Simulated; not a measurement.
Input of the run:

```
crystal:
  lattice:
    - [4.9156624914, 0.0, 0.0]
    - [0.0, 4.9156624914, 0.0]
    - [0.0, 0.0, 4.9156624914]
  atoms:
    - { symbol: Zr, position: [0.5, 0.5, 0.5] }
    - { symbol: P, position: [0.5, 0.5, 0.0], spin: -0.12 }
    - { symbol: P, position: [0.0, 0.5, 0.5], spin: -0.12 }
    - { symbol: P, position: [0.5, 0.0, 0.5], spin: -0.12 }
    - { symbol: Os, position: [0.0, 0.0, 0.0], spin: 3.2 }
basis:
  ecutwfc: 420
kpoints:
  mp_grid: { grid: [8, 8, 8] }
  band_path:
    path:
      - [[0.0, 0.0, 0.0], [0.0, 0.5, 0.0], [0.5, 0.5, 0.0], [0.0, 0.0, 0.0], [0.5, 0.5, 0.5], [0.0, 0.5, 0.0]]
      - [[0.5, 0.5, 0.5], [0.5, 0.5, 0.0]]
    npoints: 14
hamiltonian:
  xc: pbe
scf:
  occupations: { method: gaussian, width: 0.1 }
  n_extra_bands: 12
output:
  forces: true
  stress: true
  eigenvalues: true
  populations: true
  dos: { projected: true, de: 0.02, nscf_kmesh: { grid: [10, 10, 10] } }
  bader: true
  write_density: true
  write_potential: true
  elf: true
  volumetric_format: npy
magnetization:
  spin_polarized: true
checkpoint:
  read: start.run
  write: ck
  compress: false
  write_wavefunctions: false
  write_every: 100000
```

Run as:
```bash
dft run input.yaml --threads 1 --pin off --max-ram 2560MiB --backend cpu --events-out ev --progress --plain --runs-dir out
```

What does the calculation give for the electronic structure? The path is Γ–X–M–Γ–R–X|R–M.

A metal: bands cross the Fermi level along this path. Bands cross the Fermi level on every line of the path. The density of states at the Fermi level isn't well fixed here: it changes fast, and within 0.3 eV it runs from 4.4 to 9.1 per eV and cell. By projected weight, the states within 0.3 eV of the Fermi level are Os (55 %) and P (30 %).

The structure is an invented one, so it need not be a known or stable phase. Spin-orbit coupling is left out, which matters for Os.

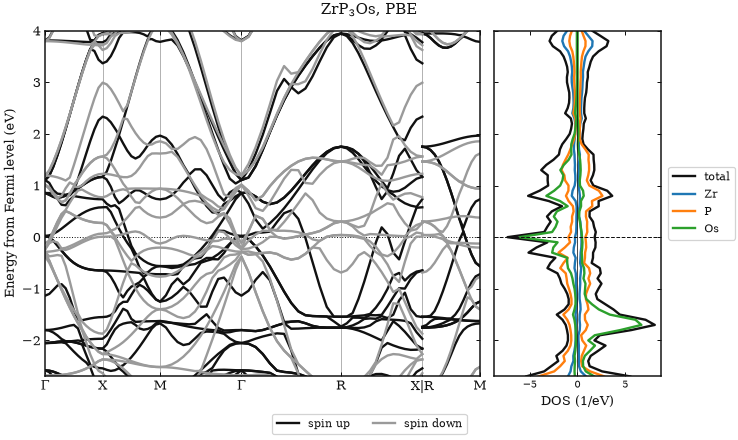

Band structure and density of states. Energies are counted from the Fermi level. The partial curves are projected on Löwdin-orthogonalised atomic shells. Spin-down states are drawn negative.

Timing: the calculation behind this (5 atoms in its input, 3 SCF iterations) needed 2.2 min of wall time on one thread of Intel Xeon Platinum 8259CL (Skylake/Cascade Lake), with a peak memory of 0.64 GiB. The host was shared, so the time is rough. The program was a development build.
